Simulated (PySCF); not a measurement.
## Converge calculation of Cu

The run: converge calculation of Cu (I4/mmm, 1 atom in the cell). Method and program: Kohn-Sham DFT of a periodic cell in Gaussian orbitals, LDA, DZVP-MOLOPT-SR/GTH-PBE, no spin polarisation (PySCF 2.14.0).

The structure derives from a Materials Project entry. It belongs to a series of runs on one base structure; here: smearing width = 0.005.

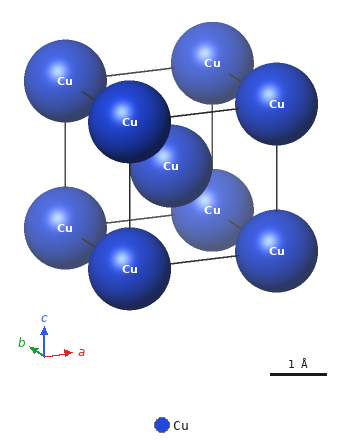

Figure 1. The input geometry (spheres-only view of the cell 2 times as large as that of the calculation, set on its symmetry axes, seen at an oblique angle). An atom can appear more than once, as a periodic image.

Input file
```python
import json
import numpy as np
from pyscf.pbc import gto, scf, dft, df

cell = gto.Cell()
cell.basis = 'DZVP-MOLOPT-SR-GTH-q11'
cell.pseudo = 'GTH-PBE-q11'
cell.fromfile('POSCAR', format='poscar')
cell.ke_cutoff = 174  # hartree
cell.exp_to_discard = 0.02
cell.precision = 1e-08
cell.space_group_symmetry = True
cell.symmorphic = False
cell.max_memory = 2940  # MB
cell.verbose = 4
cell.build()

res = {}
kpts = cell.make_kpts([4, 4, 4], space_group_symmetry=True, time_reversal_symmetry=True)
cell.space_group_symmetry = False  # the mesh holds the operations; no search on the supercells of the integral code
mf = dft.KRKS(cell, kpts, xc='LDA_X,LDA_C_PW')
mf = mf.multigrid_numint()
mf = mf.smearing(sigma=0.00018375, method='fermi')  # hartree
mf.conv_tol = 1e-07
mf.max_cycle = 60

mf.kernel()
res.update(converged=bool(mf.converged), e_tot=mf.e_tot, nelec=cell.nelectron, nao=cell.nao, mesh=list(map(int, cell.mesh)), a=cell.lattice_vectors().tolist(), coords=cell.atom_coords().tolist(),
           mo_energy=[np.real(x).tolist() for x in mf.mo_energy], mo_occ=[np.real(x).tolist() for x in mf.mo_occ])
res.update(e_free=mf.e_free, e_zero=mf.e_zero)
res.update(kpts=kpts.kpts_scaled_ibz.tolist(), weights=kpts.weights_ibz.tolist())
res['parts'] = {k: float(np.real(v)) for k, v in mf.scf_summary.items() if np.isscalar(v)}
json.dump(res, open('results.json', 'w'))
if not mf.converged:
    raise SystemExit('SCF not converged')

print('levels (eV)')
for i, kp in enumerate(res['kpts'][:40]):
    print('k %7.4f %7.4f %7.4f  ' % tuple(kp), ' '.join('%.3f' % (x * 27.211386) for x in res['mo_energy'][i][:11]))

mf = mf.to_khf()  # unfold to the whole mesh
kpts = mf.kpts
# Mulliken populations
dm, s = np.asarray(mf.make_rdm1()), np.asarray(mf.get_ovlp())
sites = cell.aoslice_by_atom()[:, 2:]
tot = np.einsum('kij,kji->i', dm, s).real / len(kpts)
res['mulliken'] = [cell.atom_charge(i) - tot[a0:a1].sum() for i, (a0, a1) in enumerate(sites)]
print('Mulliken charges', np.round(res['mulliken'], 5))
res['meta_lowdin'] = mf.mulliken_meta()[1].tolist()
res['done'] = True
json.dump(res, open('results.json', 'w'))
```

File POSCAR
```
Cu
1.0
   -1.4427933200      1.4427933200      1.3760814500
    1.4427933200     -1.4427933200      1.3760814500
    1.4427933200      1.4427933200     -1.3760814500
Cu
1
Direct
    0.0000000000      0.0000000000      0.0000000000
```

Run on 2 threads of Arm Neoverse V1, 24 GiB of memory available, shared host.

Command:
```bash
OMP_NUM_THREADS=2 python -u run.py > log
```

Output
```
UserWarning: Electron number 11 and spin 0 are not consistent in cell

  warnings.warn('Electron number %d and spin %d are not consistent '
Discarded 0 diffused primitive functions, 0 contracted functions
time reversal: False
k-points in IBZ                         weights
  0:  0.000000,  0.000000,  0.000000    1/64
  1:  0.500000, -0.000000,  0.500000    4/64
  2:  0.500000,  0.500000, -0.000000    2/64
  3:  0.500000,  0.500000,  0.500000    1/64
  4:  0.750000, -0.000000,  0.250000    8/64
  5:  0.750000,  0.250000, -0.000000    4/64
  6:  0.750000,  0.250000,  0.500000    4/64
  7:  0.750000,  0.250000,  0.750000    4/64
  8:  0.750000,  0.500000,  0.500000    8/64
  9:  0.750000,  0.500000,  0.750000    16/64
 10:  0.750000,  0.750000,  0.250000    2/64
 11:  0.750000,  0.750000,  0.500000    8/64
 12:  0.750000,  0.750000,  0.750000    2/64

******** <class 'pyscf.pbc.scf.smearing.SmearingKsymAdaptedKRKS'> ********
method = SmearingKsymAdaptedKRKS
initial guess = minao
damping factor = 0
level_shift factor = 0
DIIS = <class 'pyscf.scf.diis.CDIIS'>
diis_start_cycle = 1
diis_space = 8
diis_damp = 0
SCF conv_tol = 1e-07
SCF conv_tol_grad = None
SCF max_cycles = 60
direct_scf = True
direct_scf_tol = 1e-13

******** PBC SCF flags ********
N kpts (BZ) = 64
N kpts (IBZ) = 13
Exchange divergence treatment (exxdiv) = ewald
    madelung (= occupied orbital energy shift) = 0.16949146995857242
    Total energy shift due to Ewald probe charge = -1/2 * Nelec*madelung = -0.932203084772
DF object = <pyscf.pbc.df.fft.FFTDF object>
XC functionals = LDA_X,LDA_C_PW
small_rho_cutoff = 0
Uniform grid, mesh = [29 29 29]
Set gradient conv threshold to 0.000316228
nelec by numeric integration = 11.000100025288111
init E= -47.9369254663976
    sigma = 0.00018375  Optimized mu = 0.611682932334  entropy = 0.353079663236
nelec by numeric integration = 11.000000000000021
    Total E(T) = -47.654335171865  Free energy = -47.6544000502531  E0 = -47.6543676110591
cycle= 1 E= -47.654335171865  delta_E= 0.283  |g|=  2.7  |ddm|= 7.44
    sigma = 0.00018375  Optimized mu = 0.411991068192  entropy = 0.241288782589
nelec by numeric integration = 11.000000000000002
    Total E(T) = -47.2547244620559  Free energy = -47.2547687988697  E0 = -47.2547466304628
cycle= 2 E= -47.2547244620559  delta_E=  0.4  |g|= 3.97  |ddm|=   14
    sigma = 0.00018375  Optimized mu = 0.505900121725  entropy = 0.342657103638
nelec by numeric integration = 10.999999999999996
    Total E(T) = -47.9466493431792  Free energy = -47.9467123064219  E0 = -47.9466808248006
cycle= 3 E= -47.9466493431792  delta_E= -0.692  |g|= 0.284  |ddm|= 10.3
    sigma = 0.00018375  Optimized mu = 0.491322615287  entropy = 0.342657103638
nelec by numeric integration = 10.999999999999995
    Total E(T) = -47.9500621828375  Free energy = -47.9501251460803  E0 = -47.9500936644589
cycle= 4 E= -47.9500621828375  delta_E= -0.00341  |g|= 0.0109  |ddm|= 0.533
    sigma = 0.00018375  Optimized mu = 0.490851107455  entropy = 0.342657103638
nelec by numeric integration = 10.999999999999993
    Total E(T) = -47.9500672971642  Free energy = -47.950130260407  E0 = -47.9500987787856
cycle= 5 E= -47.9500672971642  delta_E= -5.11e-06  |g|= 0.000716  |ddm|= 0.0233
    sigma = 0.00018375  Optimized mu = 0.490877278433  entropy = 0.342657103638
nelec by numeric integration = 10.999999999999993
    Total E(T) = -47.9500673192158  Free energy = -47.9501302824586  E0 = -47.9500988008372
cycle= 6 E= -47.9500673192158  delta_E= -2.21e-08  |g|= 9.34e-05  |ddm|= 0.00195
    sigma = 0.00018375  Optimized mu = 0.490889346554  entropy = 0.342657103638
```

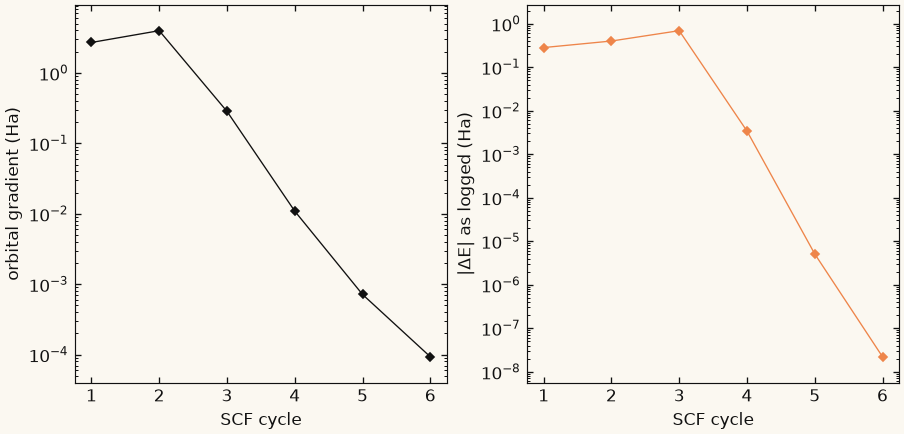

Figure 2. Convergence of the self-consistent field: orbital gradient and size of the energy change against the SCF cycle. The residual falls almost steadily, with no more than small rises.

```
nelec by numeric integration = 10.999999999999996
    Total E(T) = -47.9500673173581  Free energy = -47.9501302806009  E0 = -47.9500987989795
Extra cycle  E= -47.9500673173581  delta_E= 1.86e-09  |g|= 0.000228  |ddm|= 0.000619
converged SCF energy = -47.9500673173581
levels (eV)
k  0.0000  0.0000  0.0000   3.479 9.643 9.824 9.824 10.703 10.931 40.876 40.876 42.200 44.102 44.102
k  0.5000 -0.0000  0.5000   7.804 8.942 10.805 11.016 11.628 12.601 17.845 30.592 31.815 38.005 47.431
k  0.5000  0.5000 -0.0000   7.762 9.175 10.636 10.894 11.593 12.241 17.305 31.992 33.534 39.605 48.794
k  0.5000  0.5000  0.5000   8.166 8.191 11.416 11.416 11.486 20.911 20.911 22.790 28.034 28.291 30.614
k  0.7500 -0.0000  0.2500   5.819 9.327 9.735 10.602 10.723 10.851 28.344 34.334 35.328 39.485 46.474
k  0.7500  0.2500 -0.0000   5.710 9.493 9.644 10.526 10.643 10.901 27.223 35.633 36.893 41.009 45.561
k  0.7500  0.2500  0.5000   8.512 8.925 10.152 10.467 11.504 16.214 18.134 26.278 32.355 37.305 38.011
k  0.7500  0.2500  0.7500   7.478 9.495 10.050 10.190 10.613 11.564 27.735 29.537 32.118 38.953 50.331
k  0.7500  0.5000  0.5000   8.565 8.974 9.995 10.507 11.540 16.653 18.898 24.631 30.006 37.623 40.766
k  0.7500  0.5000  0.7500   8.362 9.115 9.479 10.717 10.962 13.359 22.278 23.543 32.273 44.008 49.260
k  0.7500  0.7500  0.2500   7.752 9.611 10.002 10.002 10.565 11.941 28.291 28.291 32.041 36.160 49.310
k  0.7500  0.7500  0.5000   8.356 9.102 9.525 10.697 11.139 13.529 22.545 22.992 31.480 43.395 48.082
k  0.7500  0.7500  0.7500   9.050 9.050 9.155 10.926 11.004 19.721 20.108 20.108 21.259 59.557 60.081
Mulliken charges [0.]
 ** Mulliken pop on meta-lowdin orthogonal AOs **
 ** Mulliken pop  **
pop of  0 Cu 4s           0.99976
pop of  0 Cu 5s           0.00621
pop of  0 Cu 4px          0.05190
pop of  0 Cu 4py          0.05190
pop of  0 Cu 4pz          0.05203
pop of  0 Cu 5px          0.01957
pop of  0 Cu 5py          0.01957
pop of  0 Cu 5pz          0.02126
pop of  0 Cu 3dxy         1.92221
pop of  0 Cu 3dyz         1.92854
pop of  0 Cu 3dz^2        1.96665
pop of  0 Cu 3dxz         1.92854
pop of  0 Cu 3dx2-y2      1.97700
pop of  0 Cu 4dxy         0.00219
pop of  0 Cu 4dyz         0.00358
pop of  0 Cu 4dz^2        0.00323
pop of  0 Cu 4dxz         0.00358
pop of  0 Cu 4dx2-y2      0.00454
pop of  0 Cu 4f-3         0.00484
pop of  0 Cu 4f-2         0.00359
pop of  0 Cu 4f-1         0.00715
pop of  0 Cu 4f+0         0.00162
pop of  0 Cu 4f+1         0.00715
pop of  0 Cu 4f+2         0.00852
pop of  0 Cu 4f+3         0.00484
 ** Mulliken atomic charges  **
charge of    0Cu =     -0.00000
```

Results in brief

```tsv
quantity	value
outcome	converged
space group (tolerance 0.01 Å)	I4/mmm (139)
electrons treated	11
free energy	−1304.7895 eV
total energy	−1304.7878 eV
Fermi energy	13.358 eV
gap on the k-point mesh	none (metallic)
wall time	2.1 min (CPU time 4 min)
peak memory	0.73 GiB
```

Remarks

Points of doubt noted for this run: coarse mesh. The k-point mesh is coarse for a cell of this size, so the results may not be converged.
